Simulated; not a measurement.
# Formation energy and levels of the substitutional impurity Zn_Si in Si3N4 (P6_3/m), part 2 of 2

Aim: at which Fermi levels does Zn_Si in Si3N4 (P6_3/m) change its charge? The model is a cell of 126 host atoms with 1 Si taken out and 1 Zn put in.

Place-levels on PBEsol runs: charge-transition levels and formation energies with image-charge correction and potential alignment at the atomic sites; PAW set soft_1.

So far: Starting point; Charge states.

**3. Placing the levels, PBEsol**

A charged cell interacts with its images and the background, and its potential has another zero than the host's. place-levels removes the first by a point-charge model, screened by the static dielectric constant since the ions have relaxed around the charge, and the second by comparing potentials at atoms far from the defect.

The host is a run of the defect-free crystal in the same cutoffs, grids and k-points, so that basis and sampling errors cancel in part in the differences. Its band edges come from a run of the primitive cell that searches the zone for them. The host is run in a cell of 42 atoms on a matching mesh. Chemical potentials are energies per atom of Si (diamond) and Zn (hcp), run with the same functional and cutoff.

Input file levels.point.yaml:

```yaml
host:
  run: host.point.run
  levels_from: { run: edges.point.run }
states: [qm2.point.run, qm1_M1.point.run, q0.point.run, q0_M2.point.run, qp1_M1.point.run, qp1_M3.point.run]
geometry_from:
  qm2.point.run: qm2.relax.run
  qm1_M1.point.run: qm1_M1.relax.run
  q0.point.run: q0.relax_smeared.run
  q0_M2.point.run: q0_M2.relax.run
  qp1_M1.point.run: qp1_M1.relax.run
  qp1_M3.point.run: qp1_M3.relax.run
  host.point.run: host.relax.run
chemical_potentials:
  Si:
    energy: -621.49341
    dataset: <sha256 of the dataset>
  Zn:
    energy: -3280.905506
    dataset: "<sha256 of the dataset>"
epsilon: [4.29, 4.29, 4.37]
static_epsilon: [8.29, 8.29, 8.25]
vertical:
  - { from: qm2.point.run, to: qm2.point_neutral.run }
  - { from: qm1_M1.point.run, to: qm1_M1.point_neutral.run }
  - { from: qp1_M1.point.run, to: qp1_M1.point_neutral.run }
  - { from: qp1_M3.point.run, to: qp1_M3.point_neutral.run }
```

Run with:

```console
> dft place-levels levels.point.yaml -- --threads 4 --pin off --max-ram 15073MiB
```

Log:

```text
[... repeated set-up lines and file paths are left out, and long positions are rounded to six places ...]
(+1/0) 0.035 eV beneath the valence edge (-0.262 eV without the band-filling correction), in the valence band
(0/-1) 0.211 eV above the valence edge, 3.975 eV under the conduction edge
(-1/-2) 0.762 eV above the valence edge, 3.424 eV under the conduction edge
formation energy of charge +1: +6.305 eV with the Fermi level at the valence edge
formation energy of charge 0: +6.270 eV with the Fermi level at the valence edge
formation energy of charge -1: +6.481 eV with the Fermi level at the valence edge
formation energy of charge -2: +7.243 eV with the Fermi level at the valence edge
vertical -2 to 0: no energy, since no alignment is typed
  the change from vertical[0].from (qm2.point.run) to vertical[0].to (qm2.point_neutral.run): by its potential at epsilon [4.29, 4.29, 4.37] it stands at 0.343 0.427 0.584, with an rms radius of about 5.0 Å (3.2 2.9 2.6 Å across the planes of the cell's [...]
vertical -1 to 0: no energy, since no alignment is typed
  the change from vertical[1].from (qm1_M1.point.run) to vertical[1].to (qm1_M1.point_neutral.run): by its potential at epsilon [4.29, 4.29, 4.37] it stands at 0.346 0.521 0.584, with an rms radius of about 6.2 Å (4.4 3.2 3.0 Å across the planes of the cell's [...]
vertical +1 to 0: no energy, since no alignment is typed
  the change from vertical[2].from (qp1_M1.point.run) to vertical[2].to (qp1_M1.point_neutral.run): by its potential at epsilon [4.29, 4.29, 4.37] it stands at 0.316 0.432 0.587, with an rms radius of about 5.0 Å (3.3 2.9 2.4 Å across the planes of the cell's [...]
vertical +1 to 0: no energy, since no alignment is typed
  the change from vertical[3].from (qp1_M3.point.run) to vertical[3].to (qp1_M3.point_neutral.run): by its potential at epsilon [4.29, 4.29, 4.37] it stands at 0.338 0.446 0.593, with an rms radius of about 4.8 Å (3.1 2.8 2.4 Å across the planes of the cell's [...]
  edges by pbesol of host.levels_from (edges.point.run), its mesh sampled to repeats of 26.19 Å (the valence edge +0.130 eV and the conduction edge -0.336 eV from those of the host's own run), gap 4.186 eV; the host is sampled to repeats of 26.41 Å
  the defect's cells are sampled to repeats of 26.41 Å, like sampling
  charge +1: -63625.3907 eV with its correction of +0.098 eV, at epsilon [8.29, 8.29, 8.25], aligned at sites: -0.1205 eV, mean over 89 atomic sites at or beyond 4.37 Å from the defect at [0.3528, 0.4732, 0.5833], with -0.002225 for the charge's moments and [...]
  states[4] (qp1_M1.point.run): levels filled in part (TS 0.007 eV): its energy is of no whole electron's
  charge 0: +0.000 eV for its dipole among its images, +0.001 omitted
  charge -1: -63609.1983 eV with its correction of +0.202 eV, at epsilon [8.29, 8.29, 8.25], aligned at sites: +0.0163 eV, mean over 89 atomic sites at or beyond 4.37 Å from the defect at [0.3528, 0.4732, 0.5833], with +0.008466 for the charge's moments and [...]
  states[1] (qm1_M1.point.run): levels filled in part (TS 0.005 eV): its energy is of no whole electron's
  charge -2: -63600.3145 eV with its correction of +0.767 eV, at epsilon [8.29, 8.29, 8.25], aligned at sites: +0.0532 eV, mean over 89 atomic sites at or beyond 4.37 Å from the defect at [0.3528, 0.4732, 0.5833], with +0.016176 for the charge's moments and [...]
  charge +1: states[5] (qp1_M3.point.run) stands 0.051 eV higher, with a moment of 3.00 μB against 1.00
  states[5] (qp1_M3.point.run): levels filled in part (TS 0.006 eV): its energy is of no whole electron's
  charge 0: states[2] (q0.point.run) stands 0.085 eV higher, with a moment of 0.00 μB against 2.00
  states[2] (q0.point.run): levels filled in part (TS 0.014 eV): its energy is of no whole electron's
  of states[4] (qp1_M1.point.run): it parts from the run at its places by a charge that spreads by about 3.3 Å along one vector (2 Å or more is wide), by its potential at epsilon [4.29, 4.29, 4.37], taken for that of held ions (one typed too small widens it), [...]
  of states[1] (qm1_M1.point.run): it parts from the run at its places by a charge that spreads by about 4.4 Å along one vector (2 Å or more is wide), by its potential at epsilon [4.29, 4.29, 4.37], taken for that of held ions (one typed too small widens it), [...]
  of states[0] (qm2.point.run): it parts from the run at its places by a charge that spreads by about 2.6 Å along one vector (1.5 Å or more is wide), by its potential at epsilon [4.29, 4.29, 4.37], taken for that of held ions (one typed too small widens it), [...]
  of states[5] (qp1_M3.point.run): it parts from the run at its places by a charge that spreads by about 2.4 Å along one vector (1.5 Å or more is wide), by its potential at epsilon [4.29, 4.29, 4.37], taken for that of held ions (one typed too small widens [...]
  of states[2] (q0.point.run): its displacements don't fall off away from the defect: farther atoms stand 0.016 Å off the host's places. [...]
  of vertical[0].from (qm2.point.run): it parts from the run at its places by a charge that spreads by about 2.6 Å along one vector (1.5 Å or more is wide), by its potential at epsilon [4.29, 4.29, 4.37], taken for that of held ions (one typed too small [...]
  vertical[0].to (qm2.point_neutral.run): levels filled in part (TS 0.009 eV): its energy is of no whole electron's
  vertical[1].from (qm1_M1.point.run): levels filled in part (TS 0.005 eV): its energy is of no whole electron's
  of vertical[1].from (qm1_M1.point.run): it parts from the run at its places by a charge that spreads by about 4.4 Å along one vector (2 Å or more is wide), by its potential at epsilon [4.29, 4.29, 4.37], taken for that of held ions (one typed too small [...]
  vertical[1].to (qm1_M1.point_neutral.run): levels filled in part (TS 0.013 eV): its energy is of no whole electron's
  vertical[2].from (qp1_M1.point.run): levels filled in part (TS 0.007 eV): its energy is of no whole electron's
  of vertical[2].from (qp1_M1.point.run): its displacements don't fall off away from the defect: farther atoms stand 0.015 Å off the host's places. [...]
  vertical[2].to (qp1_M1.point_neutral.run): levels filled in part (TS 0.015 eV): its energy is of no whole electron's
  of vertical[2].to (qp1_M1.point_neutral.run): its displacements don't fall off away from the defect: farther atoms stand 0.015 Å off the host's places. [...]
  vertical[3].from (qp1_M3.point.run): levels filled in part (TS 0.006 eV): its energy is of no whole electron's
  of vertical[3].from (qp1_M3.point.run): its displacements don't fall off away from the defect: farther atoms stand 0.015 Å off the host's places. [...]
  vertical[3].to (qp1_M3.point_neutral.run): levels filled in part (TS 0.015 eV): its energy is of no whole electron's
  of vertical[3].to (qp1_M3.point_neutral.run): its displacements don't fall off away from the defect: farther atoms stand 0.015 Å off the host's places. [...]
```

The job ended after 0.97 s (4 threads of Arm Neoverse V1, shared host).

Levels between the charges placed, in eV above the valence top:

```csv
,gap (eV),(+1/0),(0/−1),(−1/−2)
PBEsol,4.19,-0.04,0.21,0.76
```

Corrections by state:

```csv
charge,moment (μB),image terms and alignment (eV),band filling (eV),ε used,"over the lowest of its charge, as the program ranks them, band filling apart (eV)"
+1,1.0,0.098,-0.227,"principal values (8.25, 8.29, 8.29)",0.000
0,2.0,0.000,-,-,0.000
−1,1.0,0.202,-,"principal values (8.25, 8.29, 8.29)",0.000
−2,0.0,0.767,-,"principal values (8.25, 8.29, 8.29)",0.000
+1,3.0,0.106,-,"principal values (8.25, 8.29, 8.29)",0.051
0,0.0,0.000,-,-,0.085
```

The charged structures listed were also run neutral, and place-levels reads from each pair, by the potential or the spins, how wide the charge is by which they differ; that can be the carrier of either run.

```csv
charge,rms radius (Å),spread where it is widest against the cell (Å),wide from (Å),reading
+1,5.0,3.30,1.98,wide
−1,6.2,4.37,1.98,wide
−2,5.0,2.62,1.51,wide
```

The neutral runs of these pairs need not share the spin of the lowest neutral state, and very wide values only mean spread over the cell.

From the program's caveats on the states, each cut to its opening words:

- charge +1 (1 μB): it parts from the run at its places by a charge that spreads by about 3.3 Å along one vector (2 Å or more is wide), by its potential at epsilon [4.29, 4.29, [...]
- charge +1 (1 μB): a band-filling correction moves a carrier to the host's band edge, which changes its energy by -0.227 eV
- charge +1 (1 μB): its alignment with the host at atomic sites is doubtful: the mean over the far sites moves by +0.0609 eV from their farther parts to their nearer, more than [...]
- charge +1 (1 μB), +1 (3 μB): its displacements don't fall off away from the defect: farther atoms stand 0.015 Å off the host's places
- charge +1 (1 μB): its moments are held at its close (magnetization.spin_locking), by a field of 0.013 eV a Bohr magneton, and its energy and levels are of the state that this [...]
- charge −1 (1 μB): it parts from the run at its places by a charge that spreads by about 4.4 Å along one vector (2 Å or more is wide), by its potential at epsilon [4.29, 4.29, [...]
- charge −2: it parts from the run at its places by a charge that spreads by about 2.6 Å along one vector (1.5 Å or more is wide), by its potential at epsilon [4.29, 4.29, [...]
- charge +1 (3 μB): it parts from the run at its places by a charge that spreads by about 2.4 Å along one vector (1.5 Å or more is wide), by its potential at epsilon [4.29, 4.29, [...]
- charge +1 (3 μB): its alignment with the host at atomic sites is doubtful: the mean over the far sites moves by +0.0637 eV from their farther parts to their nearer, more than [...]
- charge +1 (3 μB): its moments are held at its close (magnetization.spin_locking), by a field of 0.032 eV a Bohr magneton, and its energy and levels are of the state that this [...]
- charge 0: its displacements don't fall off away from the defect: farther atoms stand 0.016 Å off the host's places

The host's formation energy from the elements is -1.218 eV per atom; it sets how far the chemical potentials can move.

Limit set by the element alone; other compounds of these elements are not counted. Chemical potentials from the elements' reference states: N 0.00 eV, Si -2.84 eV, Zn 0.00 eV. Formation energies (N-rich), with the Fermi level at the valence top and at the conduction bottom (gap 4.19 eV):

```csv
charge,at valence top (eV),at conduction bottom (eV),correction included (eV)
+1,3.46,7.65,-0.13
0,3.43,3.43,0.00
−1,3.64,-0.55,0.20
−2,4.40,-3.97,0.77
```

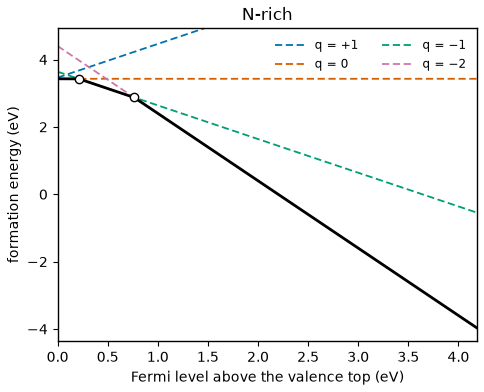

Formation energy against Fermi level; the thick line follows the lowest charge state and circles mark the transition levels.

Limit set by the element alone; other compounds of these elements are not counted. Chemical potentials from the elements' reference states: Si 0.00 eV, N -2.13 eV, Zn 0.00 eV. Formation energies (Si-rich), with the Fermi level at the valence top and at the conduction bottom (gap 4.19 eV):

```csv
charge,at valence top (eV),at conduction bottom (eV),correction included (eV)
+1,6.31,10.49,-0.13
0,6.27,6.27,0.00
−1,6.48,2.29,0.20
−2,7.24,-1.13,0.77
```

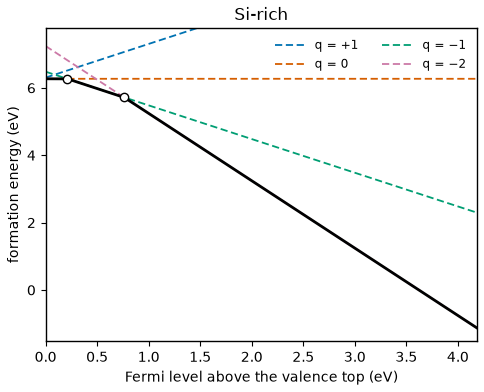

Formation energy against Fermi level; the thick line follows the lowest charge state and circles mark the transition levels.

The charge transition levels (eV, zero at the valence-band top of the host):

```csv
,conduction bottom,valence top
Zn_Si,4.19,0.00
```

```csv
,level,energy (eV)
Zn_Si,(+1/0),-0.04
Zn_Si,(0/−1),0.21
Zn_Si,(−1/−2),0.76
```

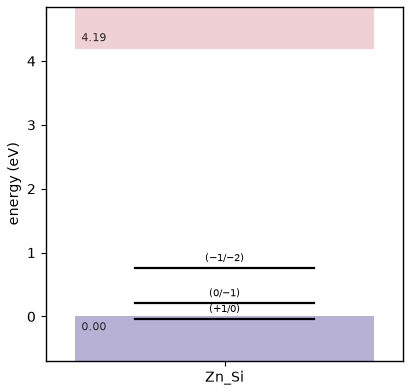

Charge transition levels. Shaded: valence and conduction bands.

**4. Results**

- gap of the host: 4.19 eV (PBEsol)
- level (plus 1/0): 0.04 eV below the valence top (-0.26 eV above the valence top without the band-filling term)
- level (0/minus 1): 0.21 eV above the valence top
- level (minus 1/minus 2): 0.76 eV above the valence top
- lowest of the charges placed, just above the valence top (0.02 eV): 0
- lowest of the charges placed, just below the conduction bottom (0.02 eV): −2
- lowest formation energy at mid-gap of the charges run, N-rich: 0.21 eV
- lowest formation energy at mid-gap of the charges run, Si-rich: 3.06 eV

Of the charges placed (−2, −1, 0 and +1), the lowest changes at 0.21 eV (0/−1) and 0.76 eV (−1/−2) above the valence top, in a gap of 4.19 eV. Charges below −2 were not placed, so these runs say nothing of levels that involve them. States placed: +1 at 1 μB and 3 μB; 0 at 2 μB and 0 μB; −1 at 1 μB; −2 at 0 μB. Other spin states or structures, where not listed, weren't placed. The program finds carriers beyond a band edge of the host and adds a band-filling term at charge +1 (-0.23 eV); steps to such a charge show no bound level, and a defect level inside a band would be read the same way. Zn is taken at its element; compounds, which aren't counted here, bound the chemical potentials and would shift these formation energies. The program doubts the alignment of potentials for at least one state, a sign that the cell is small. What this leaves open: the images are only 8.7 Å apart; PBEsol makes the gap too small and tends to spread out bound carriers; where a gas molecule sets a chemical potential or the host's formation energy, its binding is uncorrected; force components of up to 0.18 eV/Å remain in a run at the final settings.

[Logs are printed without paths, hosts, clocks, repeated set-up lines and the standing remarks that a program may print on its own settings, such as how far it seeks lower states.]

[Hosts, paths, dates, database ids (printed as entryN), source tags and the programs' standing remarks are cut or masked in the printed files.]

[Where a table of states has a column of steps, it counts the stored structures, which are thinned; the runs took as many ionic steps or more.]

[A defect's name tells the site on which it was built; relaxed atoms can leave that site.]

[For some hosts the program warned that the k-mesh of the response run may be too coarse for force constants and the static dielectric constant; such warnings are not shown here.]
